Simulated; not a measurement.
# Selenium (P3_121, 3 atoms a cell): the gap under strain at three levels

Aim: how the gap of Selenium (P3_121, 3 atoms a cell) follows strain, by a semilocal functional, a hybrid and G0W0.

Calculated with an electronic-structure code; a semilocal functional, HSE06 and G0W0, plane waves, PAW.

## (1) The starting structure

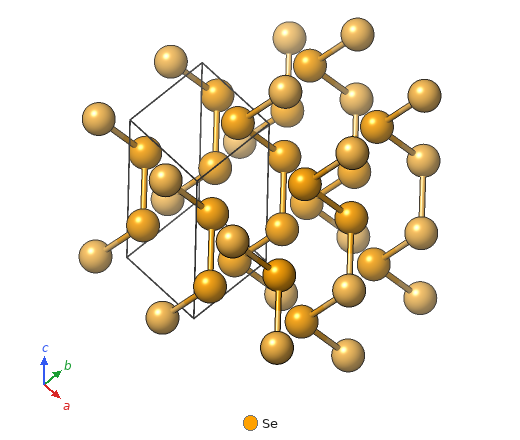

The starting structure, seen slightly off an axis (selenium orange). 2×2×1 cells are drawn. Some periodic images of atoms are drawn too.

The start is a cell from the Crystallography Open Database.

## (2) Unstrained: relaxing the ions

A relaxation at this level of theory: leftover forces would pass straight into the levels.

This step: DFT, PBE, plane waves, PAW; PAW set soft_1.

input.yaml

```yaml
crystal:
  lattice:
    - [4.3662, 0.0, 0.0]
    - [-2.1831, 3.781240118, 0.0]
    - [0.0, 0.0, 4.9536]
  atoms:
    - { symbol: Se, position: [0.2254, 0.0, 0.3333333333] }
    - { symbol: Se, position: [0.0, 0.2254, 0.6666666667] }
    - { symbol: Se, position: [0.7746, 0.7746, 0.0] }
kpoints:
  mp_grid: { grid: [6, 6, 4] }
hamiltonian:
  xc: pbe
  pseudopotentials: { kind: paw, paw: { folder: soft_1 } }
scf:
  occupations: { method: fermi_dirac, width: 0.02 }
relax:
  f_tol: 0.01
```

Command:

```bash
$ dft run input.yaml --threads 3 --pin off --max-ram 92160MiB --backend cuda --events-out ev --progress --plain --runs-dir out --devices 1 --max-vram 13GiB
```

Numbers of over 12 decimals in the logs are rounded to 6 here.

Log:

```text
GPUs: using 1 of 1 available (devices: 1).
Engine: dft, x86_64-unknown-linux-gnu
Pseudopotentials: kind: paw
Pseudopotential: Se, paw, valence charge 16, recommended cutoff 420 eV (normal), soft_1/Se.paw
Functional definition: PBE
  parameter kappa = 0.804
  parameter beta = 0.066725
  exchange = pbe_x(kappa = kappa, mu = beta*pi^2/3)
  correlation = pbe_c(beta = beta)
device memory: the entry about to start is reckoned to put 1.0 GiB on a device that reports 60.4 GiB free (of which the cap on the GPU budget leaves the run 13.0 GiB)
GPU FFT provider: cuFFT
GPU libraries: cuBLAS 13.8.2, cuFFT 12.4.0, cuSOLVER 12.3.4
Crystal: 3 atoms, lattice volume = 81.782 Å³
Basis set: ecut = 420 eV, 1583 PW (Γ), exchange–correlation on 60×60×72 points (8 copies of the dense FFT grid, shifted against one another)
Bands: 29, of which v1, the nominal top of the filled ones, is band 24 counted from 1 (23 counted from 0)
Symmetry: 6 space group operations
Space group: P3121 (ITA 152), of the structure as read, at distance tolerance 4.3e-5 Å
k-points: 24 of 144 (time reversal used)
Non-local potential: Se, projectors of the file, l = 0: 2, l = 1: 2, l = 2: 3, l = 3: 1
PAW form: soft (Blöchl's): semilocal exchange-correlation on the pseudo side does not see the compensation charge
PAW one-centre angular grid: Se, 590 points (default); XC on 64 Gauss nodes
Initial density: superposition of atomic densities (chi_scale 0.1, normalization cell)
Initial wavefunctions: pseudopotential atomic-orbital guess
GPU buffer pool allocated for 32400 grid points (all kernels)
GPU transforms: local potential and band sums: pruned to the plane-wave sphere, on 30×30×36
Functional: x = pbe(κ = 0.804, μ = 0.219515), c = pbe(β = 0.066725)
SCF iter   1: F=—  HF=-16407.298181 eV  |F-HF|=—  |Δ(HF+E_count)|=         —  Δρ=2.79e-2  dr2=3.92e-1  ethr=3.10e-3  ⟨swp⟩=6.5  Hψ=2807  notcnv=0
preconditioner: auto → Resta (q_TF=auto, 2.496 Å⁻¹)  ε∞=3.8  [insulator: Δε(μ)=1.127 eV  Ē_g=10.457 eV  σ=0.020 eV  W_gap=1.00  n_scr=20 (ndim 8)  ℏωp=17.4 eV  f_vac=0.063  D(μ)=0.00/eV (n_scr^D=0)  ε∞_Penn≈3.8]
SCF iter   2: F=—  HF=-16407.241702 eV  |F-HF|=—  |Δ(HF+E_count)|=   5.65e-2  Δρ=1.54e-2  dr2=1.23e-1  ethr=8.17e-4  ⟨swp⟩=2.0  Hψ=1004  notcnv=0
SCF iter   3: F=—  HF=-16407.226431 eV  |F-HF|=—  |Δ(HF+E_count)|=   1.53e-2  Δρ=1.57e-3  dr2=1.72e-3  ethr=2.56e-4  ⟨swp⟩=2.2  Hψ=927  notcnv=0
SCF iter   4: F=—  HF=-16407.227403 eV  |F-HF|=—  |Δ(HF+E_count)|=   9.72e-4  Δρ=6.24e-4  dr2=2.29e-4  ethr=3.59e-6  ⟨swp⟩=2.0  Hψ=1392  notcnv=0
SCF iter   5: F=—  HF=-16407.227537 eV  |F-HF|=—  |Δ(HF+E_count)|=   1.33e-4  Δρ=2.15e-4  dr2=4.09e-5  ethr=4.77e-7  ⟨swp⟩=2.0  Hψ=1329  notcnv=0
SCF iter   6: F=—  HF=-16407.227615 eV  |F-HF|=—  |Δ(HF+E_count)|=   7.83e-5  Δρ=5.72e-5  dr2=2.56e-6  ethr=8.53e-8  ⟨swp⟩=2.0  Hψ=912  notcnv=0
SCF iter   7: F=-16407.227621 eV  HF=-16407.227620 eV  |F-HF|=9.28e-8  |Δ(HF+E_count)|=   5.49e-6  Δρ=1.17e-5  dr2=8.03e-8  ethr=5.21e-9  ⟨swp⟩=4.1  Hψ=2525  notcnv=0
SCF 1 converged in 7 iterations: F = -16407.227621 eV  dr2 = 8.03e-8
[...]
relax step   1: F+E_penalty+E_count = -16407.22762058 eV  Δ(F+E_penalty+E_count) = +0.000e0 eV  max|allowed force component| = 4.019e-1 eV/Å  Δτ_max = 0.0000 Å  (7 SCF iters, dr2 threshold 2.50e-6 eV, accepted)
[...]
relax step   2: F+E_penalty+E_count = -16407.24298387 eV  Δ(F+E_penalty+E_count) = -1.536e-2 eV  max|allowed force component| = 4.389e-2 eV/Å  Δτ_max = 0.0235 Å  (4 SCF iters, dr2 threshold 1.01e-5 eV, accepted)
[...]
relax step   4: F+E_penalty+E_count = -16407.24319244 eV  Δ(F+E_penalty+E_count) = -7.294e-9 eV  max|allowed force component| = 1.993e-3 eV/Å  Δτ_max = 0.0000 Å  (2 SCF iters, accepted)
SCF converged after 2 iterations
Free energy (F): -16407.243192 eV
Harris-Foulkes:  -16407.243192 eV  (|F-HF|=3.64e-8)
Internal energy: -16407.243192 eV  (E = F + TS)
E sigma→0 (E₀):  -16407.243192 eV
Fermi energy:    7.040494 eV
--- Per-component energies (eV) ---
  E_band       = -1243.500215
  E_kinetic    = 328.112730
  E_local      = -8365.710801  (includes V_loc(G=0)·N_el)
  E_nonlocal   = -1060.525662
  E_hartree    = 4344.916123
  E_xc         = -253.443302
  E_vxc        = -268.561594  (∫ρ·V_xc dr)
  E_paw        = -6391.187270  (= ΣΔE_a)
  E_vpaw       = -566.646089  (= ΣTr[D̂ρ^β])
  E_aug_tail   = -0.001112  (compensation charges beyond the density's cutoff)
  E_ewald      = -5009.403898
  E_smearing   = -0.000000  (= −TS)
  E_closure    = 0.000000  (closes the sum)
  Σ components = -16407.243192   (vs F -16407.243192, Δ=0.00e0)
--- Forces (eV/Å), atoms counted from 1 ---
  atom   1  Se     0.00199334    -0.00000000     0.00000000
  atom   2  Se    -0.00099667     0.00172628    -0.00000000
  atom   3  Se    -0.00099667    -0.00172628     0.00000000
  max |Σ_I F_I| component: 1.52e-17 eV/Å
--- Relaxed structure (4 steps of the walk, 4 accepted, 0 SCFs on fresh bases) ---
  F+E_penalty+E_count = -16407.24319244 eV   max|allowed force component| = 1.993e-3 eV/Å
  atoms:
    - { symbol: Se, position: [0.231466, 0, 0.333333] }
    - { symbol: Se, position: [-2.7755575615628914e-17, 0.231466, 0.666667] }
    - { symbol: Se, position: [0.768534, 0.768534, -3.426894034375506e-19] }
```

Elapsed: 8.2 s, on 1 × NVIDIA H100 80GB HBM3 (shared by 6 runs) with 3 threads of AMD EPYC 7R13 (Zen 3), shared host; peak memory 0.95 GiB; 4.2 s of CPU time.

The steps of the relaxation:

| step | energy less that of the first step (eV) | largest force component (eV/Å) |
| --- | --- | --- |
| 1 | 0.0000 | 0.4019 |
| 2 | -0.0154 | 0.0439 |
| 3 | -0.0156 | 0.0020 |
| 4 | -0.0156 | 0.0020 |

The run keeps the 6 symmetry operations that it works with, so distortions that break them were not tested.

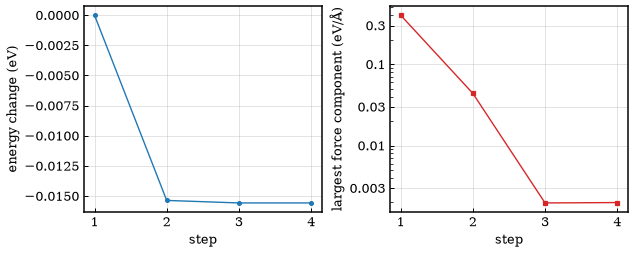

Energy and largest force along the relaxation.

The atoms that moved most (Å):

```csv
atom,dx,dy,dz,length
Se3,-0.013,-0.023,0.000,0.026
Se1,0.026,0.000,0.000,0.026
Se2,-0.013,0.023,0.000,0.026
```

The relaxed structure:

```xyz
3
Lattice="4.3662 0.0000 0.0000 -2.1831 3.7812 0.0000 0.0000 0.0000 4.9536" Properties=species:S:1:pos:R:3 pbc="T T T"
Se    1.0106    0.0000    1.6512
Se   -0.5053    0.8752    3.3024
Se    1.6778    2.9060    0.0000
```

## (3) Unstrained: PBE

input.yaml

```yaml
crystal:
  lattice:
    - [4.3662, 0.0, 0.0]
    - [-2.1831, 3.781240118, 0.0]
    - [0.0, 0.0, 4.9536]
  atoms:
    - { symbol: Se, position: [0.2314655248, 0.0, 0.3333333333] }
    - { symbol: Se, position: [0.0, 0.2314655248, 0.6666666667] }
    - { symbol: Se, position: [0.7685344752, 0.7685344752, 0.0] }
kpoints:
  mp_grid: { grid: [6, 6, 6] }
  band_path:
    path:
      - [0.0, 0.0, 0.0]
      - [0.5, 0.0, 0.0]
      - [0.33333333, 0.33333333, 0.0]
      - [0.0, 0.0, 0.5]
      - [0.5, 0.0, 0.5]
      - [0.33333333, 0.33333333, 0.5]
      - [0.349999997, 0.299999997, 0.5]
    npoints: 1
hamiltonian:
  xc: pbe
  pseudopotentials: { kind: paw, paw: { folder: soft_1 } }
scf:
  occupations: { method: fermi_dirac, width: 0.02 }
  n_extra_bands: 5
output:
  eigenvalues: true
  forces: true
  stress: true
```

Log:

```text
[...]
GPUs: using 1 of 1 available (devices: 1).
[...]
GPU FFT provider: cuFFT
GPU libraries: cuBLAS 13.8.2, cuFFT 12.4.0, cuSOLVER 12.3.4
Crystal: 3 atoms, lattice volume = 81.782 Å³
Basis set: ecut = 420 eV, 1583 PW (Γ), exchange–correlation on 60×60×72 points (8 copies of the dense FFT grid, shifted against one another)
Bands: 29, of which v1, the nominal top of the filled ones, is band 24 counted from 1 (23 counted from 0)
Symmetry: 6 space group operations
[...]
k-points: 34 of 216 (time reversal used)
[...]
GPU buffer pool allocated for 32400 grid points (all kernels)
[...]
SCF iter   1: F=—  HF=-16407.314615 eV  |F-HF|=—  |Δ(HF+E_count)|=         —  Δρ=2.76e-2  dr2=3.84e-1  ethr=3.10e-3  ⟨swp⟩=6.4  Hψ=4045  notcnv=0
[...]
SCF iter   7: F=-16407.244234 eV  HF=-16407.244234 eV  |F-HF|=8.53e-8  |Δ(HF+E_count)|=   5.38e-6  Δρ=1.09e-5  dr2=6.91e-8  ethr=2.08e-10  ⟨swp⟩=4.1  Hψ=5385  notcnv=0
SCF 1 converged in 7 iterations: F = -16407.244234 eV  dr2 = 6.91e-8
[...]
NSCF: frozen V_eff on 7 k-points
SCF converged after 7 iterations
Free energy (F): -16407.244234 eV
[...]
Internal energy: -16407.244234 eV  (E = F + TS)
E sigma→0 (E₀):  -16407.244234 eV
Fermi energy:    7.040252 eV
[...]
--- Forces (eV/Å), atoms counted from 1 ---
  atom   1  Se     0.00088434    -0.00000000     0.00000000
  atom   2  Se    -0.00044217     0.00076586    -0.00000000
  atom   3  Se    -0.00044217    -0.00076586     0.00000000
  max |Σ_I F_I| component: 2.42e-17 eV/Å
--- Stress (GPa, compression-positive) ---
        0.775680       0.000000      -0.000000
        0.000000       0.775680       0.000000
       -0.000000       0.000000       2.212204
  P = ⅓ Tr σ = 1.2545 GPa (12.545 kbar)
--- Band table (eV; the first three rows and the last of 34) ---
  k-point 0: bands = [... 20 lower, 2.7681, 4.5321, 4.5321, 6.0679, 8.2788, 8.2788, 8.4841, 12.7781, ... 1 higher]
  k-point 1: bands = [... 20 lower, 3.0097, 4.5070, 4.8073, 5.8814, 8.0416, 8.1021, 8.2329, 13.4063, ... 1 higher]
  k-point 2: bands = [... 20 lower, 3.1651, 4.6614, 5.2101, 5.4268, 7.6560, 7.8138, 7.8468, 13.0270, ... 1 higher]
  k-point 33: bands = [... 20 lower, 1.5684, 5.6247, 6.2919, 6.2919, 7.5489, 9.0492, 9.0492, 13.2714, ... 1 higher]
```

Wall time 7 s (1 × NVIDIA H100 80GB HBM3 (shared by 6 runs) with 3 threads); peak memory 0.92 GiB; 5.9 s of CPU time.

Numbers from this step:

```
pressure             : 1.255 GPa
gap                  : 1.017 eV
valence top at       : L
conduction bottom at : H
least direct gap     : 1.220 eV
```

The gap is indirect, with the least direct gap 0.20 eV higher.

## (4) Unstrained: G0W0

G0W0 replaces the xc potential by the self-energy, built once from these orbitals. Only a window of levels is corrected, while the sums run over the empty bands that the input names. This step takes PAW set soft_1 files.

This step: G0W0 on PBE, plane waves, PAW; PAW set soft_1.

input.yaml, the sections that differ from step 3:

```yaml
kpoints:
  mp_grid: { grid: [6, 6, 4] }
scf:
  occupations: { method: fixed }
gw:
  n_empty_bands: 307
  ecut_chi: 140
  qp_bands: [v2, c2]
  qp_kpoints: band_edges
  screening: { model: contour_deformation }
# crystal, hamiltonian: as in step 3
# output: removed
```

Log:

```text
GPUs: using 1 of 1 available (devices: 1).
[...]
GPU FFT provider: cuFFT
GPU libraries: cuBLAS 13.8.2, cuFFT 12.4.0, cuSOLVER 12.3.4
Crystal: 3 atoms, lattice volume = 81.782 Å³
Basis set: ecut = 420 eV, 1583 PW (Γ)
Bands: 29, of which v1, the nominal top of the filled ones, is band 24 counted from 1 (23 counted from 0)
Symmetry: 6 space group operations
[...]
k-points: 24 of 144 (time reversal used)
[...]
GPU buffer pool allocated for 32400 grid points (all kernels)
[...]
SCF iter   1: F=—  HF=-16407.314588 eV  |F-HF|=—  |Δ(HF+E_count)|=         —  Δρ=2.76e-2  dr2=3.82e-1  ethr=3.10e-3  ⟨swp⟩=4.7  Hψ=2521  notcnv=0  defer=48
[...]
SCF iter   7: F=-16407.243197 eV  HF=-16407.243197 eV  |F-HF|=1.09e-7  |Δ(HF+E_count)|=   5.50e-6  Δρ=1.01e-5  dr2=6.29e-8  ethr=2.08e-10  ⟨swp⟩=7.1  Hψ=3205  notcnv=0
SCF 1 converged in 7 iterations: F = -16407.243197 eV  dr2 = 6.29e-8
[...]
NSCF: frozen V_eff on 24 k-points, pencils in batches of 32, up to order 116
[...]
G₀W₀ screening: q 1/24
[... further progress lines ...]
SCF converged after 7 iterations
Free energy (F): -16407.243197 eV
[...]
Internal energy: -16407.243197 eV  (E = F + TS)
E sigma→0 (E₀):  -16407.243197 eV
Fermi energy:    6.531657 eV
[...]
--- Band table (eV; the first three rows and the last of 24) ---
  k-point 0: bands = [... 20 lower, 2.7683, 4.5323, 4.5323, 6.0681, 8.2789, 8.2789, 8.4842, 12.7784, ... 1 higher]
  k-point 1: bands = [... 20 lower, 3.0991, 4.5677, 5.0105, 5.6732, 7.8322, 7.9628, 8.0168, 13.2346, ... 1 higher]
  k-point 2: bands = [... 20 lower, 3.1767, 4.9623, 4.9623, 5.4151, 7.5632, 7.5632, 7.7479, 12.8727, ... 1 higher]
  k-point 23: bands = [... 20 lower, 1.5687, 5.6250, 6.2920, 6.2920, 7.5490, 9.0493, 9.0493, 13.2716, ... 1 higher]
--- G₀W₀: contour deformation, 7 samples at zero and on the imaginary axis and 1 off it, 144 q-points, 307 empty bands' worth ---
  eigenvalues of the whole cell's RPA ε∞ on this k-mesh (on a slab, of 1 + 4πα/V) = 10.1157, 10.1157, 14.4344; static W/v taken at q = 0 is 0.084635
  bands read: the sum over 331 bands ends inside a degenerate multiplet in 1 slot, whose members it reads at an even weight; the widest, k=0: bands 331 to 332 (counted from 1) at 1/2 each
  gw.qp_kpoints: band_edges: 13 of 24 stored k-points solved, in 1 pass; an edge of the gap read off the rows below is read off those points alone
    valence top: of the k-points left out ik 18 came nearest to being solved in a further pass, in band 24 (counted from 1, as in the quasiparticle table): it holds the edge there only if its correction is more favourable than any solved in that band by at least 0.536 eV; those differ by 0.086 eV
    conduction bottom: of the k-points left out ik 15 came nearest to being solved in a further pass, in band 25 (counted from 1, as in the quasiparticle table): it holds the edge there only if its correction is more favourable than any solved in that band by at least 0.572 eV; those differ by 0.112 eV
    ik  band        ε_KS         Σx   Σc(E_QP)       V_xc       Z   E_QP_lin       E_QP  E_QP is
     0    23      4.5323   -17.0470     2.6328   -13.8606  0.6792     3.9599     3.9787  root
     0    24      6.0681   -17.5134     2.0067   -14.9215  0.7182     5.4728     5.4830  root
     0    25      8.2789   -10.8820    -4.0558   -15.1078  0.7229     8.4498     8.4490  root
     0    26      8.2789   -10.8820    -4.0558   -15.1078  0.7229     8.4498     8.4490  root
     1    23      5.0105   -17.2685     2.4215   -14.2696  0.6977     4.4187     4.4330  root
     1    24      5.6732   -17.3131     2.1105   -14.6256  0.7116     5.0846     5.0962  root
     1    25      7.8322   -10.1046    -3.7603   -13.9705  0.7413     7.9380     7.9378  root
     1    26      7.9628   -10.7416    -3.8263   -14.7008  0.7289     8.0961     8.0957  root
[...]
23    23      6.2920   -17.3979     1.3158   -15.5514  0.7303     5.7546     5.7613  root
    23    24      6.2920   -17.3979     1.3158   -15.5514  0.7303     5.7546     5.7613  root
    23    25      7.5490   -11.3527    -3.5667   -15.0641  0.7399     7.6941     7.6937  root
    23    26      9.0493   -10.8445    -4.1650   -15.1740  0.7090     9.2149     9.2139  root
```

Run time: 50 s. Hardware: 1 × NVIDIA H100 80GB HBM3 (shared by 6 runs) with 3 threads; peak memory 1.6 GiB; 87 s of CPU time.

This step gave:

```yaml
bands_summed: 331
rpa_eps_infinity_on_this_mesh_eigenvalues: 10.12, 10.12, 14.43
plane_waves_in_the_screening_matrix: 303
q_points_in_the_mesh: 144
g0w0_gap_on_the_mesh: 1.604 eV
k_of_the_valence_top: 0, -0.5, -0.5
k_of_the_conduction_bottom: 0, 0, -0.5
starting_gap_on_the_mesh: 1.017 eV
z_at_the_valence_top: 0.7352
z_at_the_conduction_bottom: 0.7475
least_direct_g0w0_gap_on_the_computed_points: 1.932 eV
```

The gap on the mesh goes from 1.02 eV to 1.60 eV, a correction of +0.59 eV. Between the two edge states, bare exchange in place of the xc potential would open the gap by 5.29 eV, and correlation takes back 4.72 eV.

## (5) Unstrained: HSE06

The screened hybrid is the usual rung above semilocal functionals: a quarter of exact exchange, cut off beyond a few ångström.

This step: DFT, HSE06, plane waves, PAW; PAW set soft_1.

input.yaml

```yaml
crystal:
  lattice:
    - [4.3662, 0.0, 0.0]
    - [-2.1831, 3.781240118, 0.0]
    - [0.0, 0.0, 4.9536]
  atoms:
    - { symbol: Se, position: [0.2314655248, 0.0, 0.3333333333] }
    - { symbol: Se, position: [0.0, 0.2314655248, 0.6666666667] }
    - { symbol: Se, position: [0.7685344752, 0.7685344752, 0.0] }
kpoints:
  mp_grid: { grid: [6, 6, 4] }
  band_path:
    path:
      - [0.0, 0.0, 0.0]
      - [0.5, 0.0, 0.0]
      - [0.33333333, 0.33333333, 0.0]
      - [0.0, 0.0, 0.5]
      - [0.5, 0.0, 0.5]
      - [0.33333333, 0.33333333, 0.5]
      - [0.349999997, 0.299999997, 0.5]
    npoints: 1
hamiltonian:
  xc: hse06
  pseudopotentials: { kind: paw, paw: { folder: soft_1 } }
scf:
  occupations: { method: fixed }
  n_extra_bands: 5
output:
  eigenvalues: true
```

Log:

```text
[...]
GPUs: using 1 of 1 available (devices: 1).
[...]
davidson cushion auto → on  (no smearing: the cushion is to keep the highest requested band from converging to the state above it; pin scf.eigensolver.cushion to override)
[...]
GPU FFT provider: cuFFT
GPU libraries: cuBLAS 13.8.2, cuFFT 12.4.0, cuSOLVER 12.3.4
Crystal: 3 atoms, lattice volume = 81.782 Å³
Basis set: ecut = 420 eV, 1583 PW (Γ)
Bands: 29, of which v1, the nominal top of the filled ones, is band 24 counted from 1 (23 counted from 0)
Symmetry: 6 space group operations
[...]
k-points: 24 of 144 (time reversal used)
[...]
GPU buffer pool allocated for 32400 grid points (all kernels)
[...]
SCF iter   5: F=-16407.245313 eV  HF=-16407.245320 eV  |F-HF|=7.30e-6  |Δ(HF+E_count)|=   2.86e-5  Δρ=1.18e-4  dr2=9.97e-6  ethr=2.66e-7  ⟨swp⟩=3.2  Hψ=1878  notcnv=0
SCF 1 stopped early in 5 iterations: F = -16407.245313 eV  dr2 = 9.97e-6
[...]
hybrid outer 2: dexx = +1.459e-6 eV, tail = 2.74e-7 eV, Δε = 4.40e-3 eV (about 3.45e-4 eV left of the loop's levels)
[...]
hybrid SCF converged: 2 outer / 10 inner (+5 warm-up), last move |dexx| = 1.46e-6 eV, tail = 2.74e-7 eV
Stability not checked: this state was not tested for a lower state beside it, because the functional holds exact exchange (a hybrid, or Hartree-Fock), whose exchange loop this test does not read (fock_operator; see scf.lower_state_search)
Free energy (F): -16411.410120 eV
Frozen-core exchange: fock
[...]
Internal energy: -16411.410120 eV  (E = F + TS)
E sigma→0 (E₀):  -16411.410120 eV
Fermi energy:    6.072798 eV
[...]
--- Band table (eV; the first three rows and the last of 24) ---
  k-point 0: bands = [... 20 lower, 2.0736, 3.7433, 3.7433, 5.4112, 8.6449, 8.6449, 8.8446, 13.1859, ... 1 higher]
  k-point 1: bands = [... 20 lower, 2.4050, 3.8030, 4.2648, 4.9931, 8.1288, 8.2653, 8.3250, 13.6261, ... 1 higher]
  k-point 2: bands = [... 20 lower, 2.4623, 4.2412, 4.2412, 4.7052, 7.8197, 7.8197, 8.0134, 13.2550, ... 1 higher]
  k-point 23: bands = [... 20 lower, 0.6135, 4.9905, 5.7814, 5.7814, 7.8435, 9.4483, 9.4483, 13.6525, ... 1 higher]
```

Run time: 23 s. Hardware: 1 × NVIDIA H100 80GB HBM3 (shared by 6 runs) with 3 threads; peak memory 1.3 GiB.

Numbers from this step:

```yaml
gap: 1.747 eV
valence_top_at: L
conduction_bottom_at: A
least_direct_gap: 2.011 eV
exact_exchange_fraction: 0.25
```

The gap stands +0.73 eV against PBE, and the conduction bottom moves to (0.000, 0.000, 0.500).

(Part 1 of 4 ends here.)

[Paths, hosts, dates, memory and timing lines, banners, echoed tables and standing remarks are left out of the program output.]

[Logs are printed without paths, hosts, clocks, repeated set-up lines and the standing remarks that a program may print on its own settings, such as how far it seeks lower states.]

[Runs of the session that timed out or met a known fault of the program may be left out.]

[Cells called generated may have been cut or substituted from an entry of the Crystallography Open Database or the Materials Project.]

[Hosts, paths, dates, database ids (printed as entryN), source tags and the programs' standing remarks are cut or masked in the printed files.]
